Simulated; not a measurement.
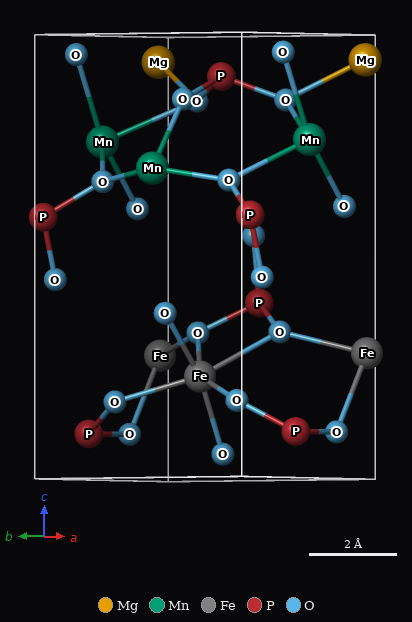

**Figure 1.** The structure (ball-and-stick view of the cell of the calculation, seen at an oblique angle). An atom can appear more than once, as a periodic image.

## Run report: MgMn₂Fe₂P₄O₁₆, field-gradient calculation (part 1 of 3)

The run: field-gradient calculation of MgMn₂Fe₂P₄O₁₆ (Pm, 25 atoms in the cell). Method and program: DFT, PBE, plane-wave PAW, default files, scalar-relativistic, spin-polarised.

The structure derives from a Materials Project entry. Figures and captions count atoms from 1; the log counts them from 0 in places.

**Input file**
```yaml
crystal:
  lattice:
    - [5.06842816, 0.0, 0.0]
    - [0.0, 5.9873400148, 0.0]
    - [-0.0056039439, 0.0, 10.222432944]
  atoms:
    - { symbol: Mg, position: [0.924081, 0.0, 0.943741] }
    - { symbol: Mn, position: [0.507238, 0.0, 0.761576], spin: 5.0 }
    - { symbol: Mn, position: [0.105763, 0.5, 0.697622], spin: 5.0 }
    - { symbol: Fe, position: [0.937674, 0.0, 0.283287], spin: 5.0 }
    - { symbol: Fe, position: [0.462425, 0.5, 0.230688], spin: 5.0 }
    - { symbol: P, position: [0.622571, 0.5, 0.907126] }
    - { symbol: P, position: [0.062521, 0.0, 0.589383] }
    - { symbol: P, position: [0.905249, 0.5, 0.399075] }
    - { symbol: P, position: [0.404149, 0.0, 0.103805] }
    - { symbol: O, position: [0.310488, 0.0, 0.957302] }
    - { symbol: O, position: [0.336611, 0.5, 0.854353] }
    - { symbol: O, position: [0.771208, 0.714489, 0.854051] }
    - { symbol: O, position: [0.771208, 0.285511, 0.854051] }
    - { symbol: O, position: [0.205492, 0.195496, 0.669385] }
    - { symbol: O, position: [0.205492, 0.804504, 0.669385] }
    - { symbol: O, position: [0.768905, 0.0, 0.612667] }
    - { symbol: O, position: [0.864163, 0.5, 0.550008] }
    - { symbol: O, position: [0.15309, 0.0, 0.449602] }
    - { symbol: O, position: [0.201441, 0.5, 0.371324] }
    - { symbol: O, position: [0.752774, 0.69788, 0.33171] }
    - { symbol: O, position: [0.752774, 0.30212, 0.33171] }
    - { symbol: O, position: [0.28155, 0.205186, 0.17395] }
    - { symbol: O, position: [0.28155, 0.794814, 0.17395] }
    - { symbol: O, position: [0.709803, 0.0, 0.104764] }
    - { symbol: O, position: [0.633083, 0.5, 0.056734] }
magnetization:
  spin_polarized: true
kpoints:
  mp_grid: { grid: [5, 4, 3] }
scf:
  occupations: { method: fermi_dirac, width: 0.02 }
hamiltonian:
  xc: pbe
  pseudopotentials: { kind: paw }
output:
  forces: true
  stress: true
  populations: true
  efg:
    quadrupole_moments_barn: { Mg: 0.1994, Mn: 0.33, Fe: 0.16, O: -0.02558 }
    contact_densities: true
```

Run as:
```bash
dft run input.yaml --threads 2 --pin off --max-ram 5120MiB --backend cpu --events-out ev --progress --plain --runs-dir out
```

**Output**
```
Warning: where an SCF of this run starts from atoms to list the orders of its open shells, Fe (sites 3, 4, from 0) starts with 4.00 μB on its 3d shell, in the place of the 5.00 μB that the deck gives it: its open shells can hold no more by Hund's first rule. To start from spheres of the given moment, type scf.initial_density.shell_occupations: []
Engine: dft, aarch64-unknown-linux-gnu
Pseudopotentials: kind: paw
Pseudopotential: Mg, paw, valence charge 10, recommended cutoff 420 eV (normal), Mg.paw
Pseudopotential: Mn, paw, valence charge 15, recommended cutoff 420 eV (normal), Mn.paw
Pseudopotential: Fe, paw, valence charge 16, recommended cutoff 420 eV (normal), Fe.paw
Pseudopotential: P, paw, valence charge 5, recommended cutoff 420 eV (normal), P.paw
Pseudopotential: O, paw, valence charge 6, recommended cutoff 420 eV (normal), O.paw
Functional definition: PBE
  parameter kappa = 0.804
  parameter beta = 0.06672455060314922
  exchange = pbe_x(kappa = kappa, mu = beta*pi^2/3)
  correlation = pbe_c(beta = beta)
Crystal: 25 atoms, lattice volume = 310.214 Å³
Basis set: ecut = 420 eV, 6063 PW (Γ), exchange–correlation on 72×90×144 points (8 copies of the dense FFT grid, shifted against one another)
Bands: 129, of which v1, the nominal top of the filled ones, is band 94 counted from 1 (93 counted from 0)
Symmetry: 2 space group operations
Space group: Pm (ITA 6), of the structure as read, at distance tolerance 6.8e-5 Å
Magnetic group: BNS 6.18 (UNI 25), of the structure as read, at distance tolerance 6.8e-5 Å
k-points: 24 of 60 (time reversal used)
Non-local potential: Mg, projectors of the file, l = 0: 3, l = 1: 2, l = 2: 1
Non-local potential: Mn, projectors of the file, l = 0: 3, l = 1: 2, l = 2: 3, l = 3: 1
Non-local potential: Fe, projectors of the file, l = 0: 3, l = 1: 2, l = 2: 3, l = 3: 1
Non-local potential: P, projectors of the file, l = 0: 2, l = 1: 2, l = 2: 2
Non-local potential: O, projectors of the file, l = 0: 2, l = 1: 2, l = 2: 1
PAW form: soft (Blöchl's): semilocal exchange-correlation on the pseudo side does not see the compensation charge
PAW one-centre angular grid: Mg, 110 points (default); XC on 64 Gauss nodes
PAW one-centre angular grid: Mn, 590 points (default); XC on 64 Gauss nodes
PAW one-centre angular grid: Fe, 590 points (default); XC on 64 Gauss nodes
PAW one-centre angular grid: P, 110 points (default); XC on 64 Gauss nodes
PAW one-centre angular grid: O, 110 points (default); XC on 64 Gauss nodes
Initial density: superposition of atomic densities (chi_scale 0.1, normalization cell, long waves kept (reshape's long-wave potential 0.80 eV rms))
Starting moments: Σ|m| = 20 μB on 4 of 25 sites
Initial wavefunctions: pseudopotential atomic-orbital guess
Functional: x = pbe(κ = 0.804, μ = 0.2195149727645171), c = pbe(β = 0.06672455060314922)
SCF iter   1: F=—  HF=-30804.385134 eV  |F-HF|=—  |Δ(HF+E_count)|=         —  Δρ=9.72e-2 (↑7.46e-2 ↓9.72e-2)  dr2=1.14e2  dr2_m=1.60e0  M=16.606 μB ∫|m|=16.677 μB  β_m=0.30  ethr=3.10e-3  ⟨swp⟩=6.5  Hψ=26829  notcnv=0  defer=305
Mixer restart at iter 1: flushing history
preconditioner: auto → Kerker (q_TF=auto, 2.510 Å⁻¹)  [metal: Δε(μ)=0.007 eV  Ē_g=13.759 eV  σ=0.020 eV  W_gap=0.09  n_scr=80 (ndim 8)  ℏωp=25.6 eV  f_vac=0.081  D(μ)=24.35/eV (n_scr^D=276)]
spin=Collinear: Kerker preconditioning applied to the charge; magnetization (m = ρ↑ − ρ↓) channel mixes plain (no charge-response kernel on spin).
SCF iter   2: F=—  HF=-30797.999195 eV  |F-HF|=—  |Δ(HF+E_count)|=    6.39e0  Δρ=4.51e-2 (↑4.51e-2 ↓3.72e-2)  dr2=2.49e1  dr2_m=1.32e0  M=18.883 μB ∫|m|=18.897 μB  β_m=0.37  ethr=3.10e-3  ⟨swp⟩=3.2  Hψ=12930  notcnv=0  defer=1060
SCF iter   3: F=—  HF=-30794.501821 eV  |F-HF|=—  |Δ(HF+E_count)|=    3.50e0  Δρ=2.24e-2 (↑2.24e-2 ↓2.21e-2)  dr2=9.04e0  dr2_m=3.75e-1  M=18.814 μB ∫|m|=18.842 μB  β_m=0.48  ethr=3.10e-3  ⟨swp⟩=2.5  Hψ=10638  notcnv=0  defer=1084
SCF iter   4: F=—  HF=-30792.992845 eV  |F-HF|=—  |Δ(HF+E_count)|=    1.51e0  Δρ=8.90e-3 (↑8.51e-3 ↓8.90e-3)  dr2=2.60e0  dr2_m=2.22e-2  M=18.768 μB ∫|m|=18.823 μB  β_m=0.59  ethr=3.10e-3  ⟨swp⟩=3.7  Hψ=10809  notcnv=0  defer=1084
SCF iter   5: F=—  HF=-30792.887543 eV  |F-HF|=—  |Δ(HF+E_count)|=   1.05e-1  Δρ=6.43e-3 (↑6.43e-3 ↓6.11e-3)  dr2=9.90e-1  dr2_m=2.99e-2  M=18.496 μB ∫|m|=18.578 μB  β_m=0.68  ethr=1.38e-3  ⟨swp⟩=3.1  Hψ=8993  notcnv=0  defer=1076
SCF iter   6: F=—  HF=-30792.888313 eV  |F-HF|=—  |Δ(HF+E_count)|=   7.70e-4  Δρ=4.27e-3 (↑4.27e-3 ↓3.55e-3)  dr2=5.63e-1  dr2_m=1.28e-2  M=18.498 μB ∫|m|=18.580 μB  β_m=0.66  ethr=5.27e-4  ⟨swp⟩=2.9  Hψ=11221  notcnv=0  defer=1076
SCF iter   7: F=—  HF=-30792.835927 eV  |F-HF|=—  |Δ(HF+E_count)|=   5.24e-2  Δρ=3.11e-3 (↑2.48e-3 ↓3.11e-3)  dr2=2.57e-1  dr2_m=4.60e-3  M=18.351 μB ∫|m|=18.442 μB  β_m=0.70  ethr=3.00e-4  ⟨swp⟩=2.9  Hψ=8337  notcnv=0  defer=1067
SCF iter   8: F=—  HF=-30792.815975 eV  |F-HF|=—  |Δ(HF+E_count)|=         —  Δρ=3.10e-3 (↑2.00e-3 ↓3.10e-3)  dr2=1.45e-1  dr2_m=5.50e-3  M=18.320 μB ∫|m|=18.412 μB  β_m=0.70  ethr=1.37e-4  ⟨swp⟩=2.9  Hψ=7785  notcnv=0  defer=1069
SCF iter   9: F=—  HF=-30792.808409 eV  |F-HF|=—  |Δ(HF+E_count)|=   7.57e-3  Δρ=1.74e-3 (↑1.66e-3 ↓1.74e-3)  dr2=7.49e-2  dr2_m=2.95e-3  M=18.306 μB ∫|m|=18.399 μB  β_m=0.76  ethr=7.70e-5  ⟨swp⟩=2.8  Hψ=7637  notcnv=0  defer=1069
SCF iter  10: F=—  HF=-30792.805873 eV  |F-HF|=—  |Δ(HF+E_count)|=   2.54e-3  Δρ=1.71e-3 (↑8.17e-4 ↓1.71e-3)  dr2=3.12e-2  dr2_m=1.91e-3  M=18.247 μB ∫|m|=18.345 μB  β_m=0.50  ethr=3.98e-5  ⟨swp⟩=2.8  Hψ=7284  notcnv=0  defer=1068
SCF iter  11: F=—  HF=-30792.802791 eV  |F-HF|=—  |Δ(HF+E_count)|=   3.08e-3  Δρ=6.68e-4 (↑6.04e-4 ↓6.68e-4)  dr2=7.27e-3  dr2_m=6.05e-4  M=18.219 μB ∫|m|=18.319 μB  β_m=0.73  ethr=1.66e-5  ⟨swp⟩=2.7  Hψ=11603  notcnv=0  defer=1069
SCF iter  12: F=—  HF=-30792.803345 eV  |F-HF|=—  |Δ(HF+E_count)|=   5.55e-4  Δρ=5.93e-4 (↑5.93e-4 ↓4.38e-4)  dr2=3.57e-3  dr2_m=3.33e-4  M=18.195 μB ∫|m|=18.297 μB  β_m=0.79  ethr=3.86e-6  ⟨swp⟩=2.8  Hψ=9590  notcnv=0  defer=1068
SCF iter  13: F=—  HF=-30792.803420 eV  |F-HF|=—  |Δ(HF+E_count)|=   7.44e-5  Δρ=2.11e-4 (↑2.11e-4 ↓2.09e-4)  dr2=1.53e-3  dr2_m=1.58e-5  M=18.198 μB ∫|m|=18.299 μB  β_m=0.81  ethr=1.90e-6  ⟨swp⟩=2.3  Hψ=10723  notcnv=0  defer=1068
SCF iter  14: F=—  HF=-30792.803326 eV  |F-HF|=—  |Δ(HF+E_count)|=   9.41e-5  Δρ=1.89e-4 (↑1.13e-4 ↓1.89e-4)  dr2=7.24e-4  dr2_m=2.65e-5  M=18.205 μB ∫|m|=18.306 μB  β_m=0.90  ethr=8.15e-7  ⟨swp⟩=2.3  Hψ=7660  notcnv=0  defer=1067
SCF iter  15: F=—  HF=-30792.803317 eV  |F-HF|=—  |Δ(HF+E_count)|=   8.71e-6  Δρ=1.34e-4 (↑1.34e-4 ↓1.33e-4)  dr2=4.63e-4  dr2_m=7.68e-6  M=18.204 μB ∫|m|=18.305 μB  β_m=0.91  ethr=3.85e-7  ⟨swp⟩=2.5  Hψ=9003  notcnv=0  defer=1064
SCF iter  16: F=—  HF=-30792.803252 eV  |F-HF|=—  |Δ(HF+E_count)|=   6.48e-5  Δρ=2.11e-4 (↑2.11e-4 ↓1.87e-4)  dr2=3.92e-4  dr2_m=4.63e-5  M=18.197 μB ∫|m|=18.298 μB  β_m=0.76  ethr=2.47e-7  ⟨swp⟩=2.1  Hψ=10688  notcnv=0  defer=1064
SCF iter  17: F=—  HF=-30792.803238 eV  |F-HF|=—  |Δ(HF+E_count)|=   1.38e-5  Δρ=3.92e-5 (↑2.94e-5 ↓3.92e-5)  dr2=7.01e-5  dr2_m=9.63e-7  M=18.202 μB ∫|m|=18.303 μB  β_m=0.88  ethr=2.08e-7  ⟨swp⟩=2.0  Hψ=7430  notcnv=0  defer=1064
SCF iter  18: F=—  HF=-30792.803129 eV  |F-HF|=—  |Δ(HF+E_count)|=   1.09e-4  Δρ=8.37e-5 (↑6.06e-5 ↓8.37e-5)  dr2=6.38e-5  dr2_m=5.97e-6  M=18.201 μB ∫|m|=18.302 μB  β_m=0.88  ethr=3.73e-8  ⟨swp⟩=2.2  Hψ=8851  notcnv=0  defer=1064
SCF iter  19: F=—  HF=-30792.803130 eV  |F-HF|=—  |Δ(HF+E_count)|=   6.00e-7  Δρ=5.28e-5 (↑3.85e-5 ↓5.28e-5)  dr2=2.76e-5  dr2_m=9.38e-7  M=18.204 μB ∫|m|=18.304 μB  β_m=0.74  ethr=3.39e-8  ⟨swp⟩=2.0  Hψ=10663  notcnv=0  defer=1064
SCF iter  20: F=—  HF=-30792.803127 eV  |F-HF|=—  |Δ(HF+E_count)|=   2.48e-6  Δρ=2.84e-5 (↑2.84e-5 ↓2.80e-5)  dr2=9.42e-6  dr2_m=9.44e-7  M=18.204 μB ∫|m|=18.305 μB  β_m=0.71  ethr=1.47e-8  ⟨swp⟩=2.3  Hψ=10547  notcnv=0  defer=1064
SCF iter  21: F=—  HF=-30822.318935 eV  |F-HF|=—  |Δ(HF+E_count)|=         —  Δρ=2.67e-1 (↑2.67e-1 ↓2.56e-1)  dr2=2.50e-1  dr2_m=1.95e2  M=0.000 μB ∫|m|=17.952 μB  β_m=1.00  ethr=5.01e-9  ⟨swp⟩=2.1  Hψ=10611  notcnv=0  defer=1064
Mixer restart at iter 21: flushing history
SCF iter  22: F=—  HF=-30793.458335 eV  |F-HF|=—  |Δ(HF+E_count)|=    2.89e1  Δρ=2.53e-2 (↑7.49e-3 ↓2.53e-2)  dr2=2.27e0  dr2_m=3.04e-1  M=0.000 μB ∫|m|=17.748 μB  β_m=0.71  ethr=2.66e-5  ⟨swp⟩=5.1  Hψ=17590  notcnv=0  defer=1064
SCF iter  23: F=—  HF=-30793.079534 eV  |F-HF|=—  |Δ(HF+E_count)|=   3.79e-1  Δρ=2.21e-2 (↑2.21e-2 ↓7.22e-3)  dr2=1.70e0  dr2_m=2.38e-1  M=0.000 μB ∫|m|=18.425 μB  β_m=0.58  ethr=2.66e-5  ⟨swp⟩=4.6  Hψ=18092  notcnv=0  defer=1174
SCF iter  24: F=—  HF=-30792.843720 eV  |F-HF|=—  |Δ(HF+E_count)|=   2.36e-1  Δρ=5.67e-3 (↑5.67e-3 ↓3.58e-3)  dr2=2.53e-2  dr2_m=5.89e-2  M=0.000 μB ∫|m|=18.174 μB  β_m=0.79  ethr=2.66e-5  ⟨swp⟩=4.5  Hψ=14171  notcnv=0  defer=1178
SCF iter  25: F=—  HF=-30792.863061 eV  |F-HF|=—  |Δ(HF+E_count)|=   1.93e-2  Δρ=4.15e-3 (↑4.15e-3 ↓8.75e-4)  dr2=7.89e-2  dr2_m=1.12e-2  M=0.000 μB ∫|m|=18.260 μB  β_m=0.65  ethr=1.35e-5  ⟨swp⟩=3.0  Hψ=11773  notcnv=0  defer=1178
SCF iter  26: F=—  HF=-30792.853955 eV  |F-HF|=—  |Δ(HF+E_count)|=   9.11e-3  Δρ=6.18e-4 (↑4.88e-4 ↓6.18e-4)  dr2=1.15e-2  dr2_m=4.55e-4  M=0.000 μB ∫|m|=18.208 μB  β_m=0.69  ethr=1.35e-5  ⟨swp⟩=3.0  Hψ=11461  notcnv=0  defer=1177
SCF iter  27: F=—  HF=-30792.853401 eV  |F-HF|=—  |Δ(HF+E_count)|=   5.54e-4  Δρ=4.70e-4 (↑4.70e-4 ↓2.48e-4)  dr2=2.68e-3  dr2_m=1.39e-4  M=0.000 μB ∫|m|=18.176 μB  β_m=0.71  ethr=6.14e-6  ⟨swp⟩=2.0  Hψ=7774  notcnv=0  defer=1177
SCF iter  28: F=—  HF=-30792.853468 eV  |F-HF|=—  |Δ(HF+E_count)|=   6.68e-5  Δρ=4.61e-4 (↑4.61e-4 ↓2.38e-4)  dr2=1.44e-3  dr2_m=1.05e-4  M=0.000 μB ∫|m|=18.162 μB  β_m=0.73  ethr=1.42e-6  ⟨swp⟩=2.2  Hψ=10931  notcnv=0  defer=1177
SCF iter  29: F=—  HF=-30792.853434 eV  |F-HF|=—  |Δ(HF+E_count)|=   3.38e-5  Δρ=2.22e-4 (↑2.22e-4 ↓1.02e-4)  dr2=4.21e-4  dr2_m=3.01e-5  M=0.000 μB ∫|m|=18.158 μB  β_m=0.72  ethr=7.67e-7  ⟨swp⟩=2.5  Hψ=11105  notcnv=0  defer=1177
SCF iter  30: F=—  HF=-30792.853347 eV  |F-HF|=—  |Δ(HF+E_count)|=   8.71e-5  Δρ=2.24e-4 (↑2.24e-4 ↓7.15e-5)  dr2=3.61e-4  dr2_m=3.04e-5  M=0.000 μB ∫|m|=18.160 μB  β_m=0.79  ethr=2.24e-7  ⟨swp⟩=2.2  Hψ=11267  notcnv=0  defer=1177
SCF iter  31: F=—  HF=-30792.853360 eV  |F-HF|=—  |Δ(HF+E_count)|=   1.35e-5  Δρ=2.39e-4 (↑2.39e-4 ↓5.38e-5)  dr2=3.76e-4  dr2_m=3.75e-5  M=0.000 μB ∫|m|=18.162 μB  β_m=0.89  ethr=1.92e-7  ⟨swp⟩=1.2  Hψ=6213  notcnv=0  defer=1177
SCF iter  32: F=—  HF=-30792.853361 eV  |F-HF|=—  |Δ(HF+E_count)|=   8.81e-7  Δρ=9.13e-5 (↑9.13e-5 ↓6.08e-5)  dr2=6.05e-5  dr2_m=2.93e-6  M=0.000 μB ∫|m|=18.153 μB  β_m=0.73  ethr=1.92e-7  ⟨swp⟩=2.0  Hψ=9693  notcnv=0  defer=1177
SCF iter  33: F=—  HF=-30792.853349 eV  |F-HF|=—  |Δ(HF+E_count)|=   1.19e-5  Δρ=4.51e-5 (↑4.51e-5 ↓1.48e-5)  dr2=1.62e-5  dr2_m=1.02e-6  M=0.000 μB ∫|m|=18.155 μB  β_m=0.76  ethr=3.22e-8  ⟨swp⟩=2.5  Hψ=10616  notcnv=0  defer=1177
SCF iter  34: F=—  HF=-30792.853350 eV  |F-HF|=—  |Δ(HF+E_count)|=   4.68e-7  Δρ=2.57e-5 (↑2.57e-5 ↓1.09e-5)  dr2=4.51e-6  dr2_m=2.94e-7  M=0.000 μB ∫|m|=18.154 μB  β_m=0.83  ethr=8.60e-9  ⟨swp⟩=2.0  Hψ=8375  notcnv=0  defer=1177
SCF iter  35: F=—  HF=-30792.853350 eV  |F-HF|=—  |Δ(HF+E_count)|=   3.09e-7  Δρ=9.05e-6 (↑9.05e-6 ↓5.87e-6)  dr2=6.96e-7  dr2_m=5.05e-8  M=0.000 μB ∫|m|=18.154 μB  β_m=0.83  ethr=2.40e-9  ⟨swp⟩=2.0  Hψ=10341  notcnv=0  defer=1177
SCF iter  36: F=—  HF=-30792.853350 eV  |F-HF|=—  |Δ(HF+E_count)|=   1.43e-7  Δρ=9.90e-6 (↑9.90e-6 ↓2.93e-6)  dr2=6.39e-7  dr2_m=5.64e-8  M=0.000 μB ∫|m|=18.154 μB  β_m=0.91  ethr=3.70e-10  ⟨swp⟩=2.2  Hψ=10632  notcnv=0  defer=1177
SCF iter  37: F=—  HF=-30792.853350 eV  |F-HF|=—  |Δ(HF+E_count)|=   4.98e-8  Δρ=9.31e-6 (↑9.31e-6 ↓3.16e-6)  dr2=4.99e-7  dr2_m=4.70e-8  M=0.000 μB ∫|m|=18.154 μB  β_m=0.85  ethr=3.40e-10  ⟨swp⟩=2.1  Hψ=10661  notcnv=0  defer=1177
SCF iter  38: F=—  HF=-30792.853350 eV  |F-HF|=—  |Δ(HF+E_count)|=   1.04e-8  Δρ=5.02e-6 (↑5.02e-6 ↓1.01e-6)  dr2=1.19e-7  dr2_m=1.59e-8  M=0.000 μB ∫|m|=18.154 μB  β_m=0.92  ethr=2.65e-10  ⟨swp⟩=2.0  Hψ=7005  notcnv=0  defer=1177
SCF iter  39: F=—  HF=-30792.853350 eV  |F-HF|=—  |Δ(HF+E_count)|=   9.84e-9  Δρ=1.50e-6 (↑1.50e-6 ↓9.43e-7)  dr2=5.13e-8  dr2_m=1.90e-9  M=0.000 μB ∫|m|=18.154 μB  β_m=0.96  ethr=6.35e-11  ⟨swp⟩=2.0  Hψ=10589  notcnv=0  defer=1177
SCF iter  40: F=—  HF=-30792.853350 eV  |F-HF|=—  |Δ(HF+E_count)|=  7.57e-10  Δρ=2.40e-6 (↑2.40e-6 ↓8.80e-7)  dr2=4.18e-8  dr2_m=3.04e-9  M=0.000 μB ∫|m|=18.154 μB  β_m=0.98  ethr=2.73e-11  ⟨swp⟩=2.0  Hψ=10038  notcnv=0  defer=1177
SCF iter  41: F=—  HF=-30792.853350 eV  |F-HF|=—  |Δ(HF+E_count)|=   1.46e-9  Δρ=3.30e-6 (↑3.30e-6 ↓1.19e-6)  dr2=6.09e-8  dr2_m=4.73e-9  M=0.000 μB ∫|m|=18.154 μB  β_m=0.75  ethr=2.22e-11  ⟨swp⟩=2.3  Hψ=10833  notcnv=0  defer=1177
SCF iter  42: F=—  HF=-30792.853350 eV  |F-HF|=—  |Δ(HF+E_count)|=   2.80e-9  Δρ=1.99e-6 (↑1.99e-6 ↓4.98e-7)  dr2=2.27e-8  dr2_m=2.04e-9  M=0.000 μB ∫|m|=18.154 μB  β_m=0.88  ethr=2.22e-11  ⟨swp⟩=2.0  Hψ=10351  notcnv=0  defer=1177
SCF iter  43: F=-30792.853350 eV  HF=-30792.853350 eV  |F-HF|=9.11e-8  |Δ(HF+E_count)|=   1.72e-9  Δρ=4.48e-6 (↑4.48e-6 ↓4.63e-7)  dr2=9.71e-8  dr2_m=1.23e-8  M=0.000 μB ∫|m|=18.154 μB  ethr=1.21e-11  ⟨swp⟩=14.1  Hψ=40103  notcnv=0
SCF 1 converged in 43 iterations: F = -30792.853350 eV  dr2 = 9.71e-8
  greatest PAW one-centre occupation: 1.004 electrons in one spin orbital (limit 2), on the Fe atom at site 3 (counted from 0), in its partial waves of l = 1
WARN: the starting moments were not kept: 2 of 4 ended reversed and 2 kept their direction, counting a site from 0.1 μB. The largest reversed, site 4 (counted from 0, in the order of the report's site_moments_mub), started with +5.0 μB and closes at -3.7e0 μB in its sphere. The net magnetisation is 8.5e-14 μB in size, at most 0.1 of the 20 μB that the starting moments add up to as vectors. The SCF closed on another magnetic arrangement than the starting moments describe; that does not show which of the two is lower. To try another start: change the starting moments (crystal.atoms[].spin, magnetization.per_species, magnetization.initial_magnetization, or on a non-collinear deck that types none of these the spinor_matrix: blocks that start its atoms; where the total moment is fixed, keep their sum and leave initial_magnetization as it is; typed ones take the place of any that the run laid by itself, positive ones on a crystal's lanthanoids without a Hubbard term where scf.initial_density.shell_occupations: [] is typed); see also scf.mixing.spin_hold.
```

A run of the calculation behind this (25 atoms in its input) needed 21 min (wall time) on 2 threads of Arm Neoverse N1, with a peak memory of 2.3 GiB. The host was shared, so the time is rough. The program was a development build.
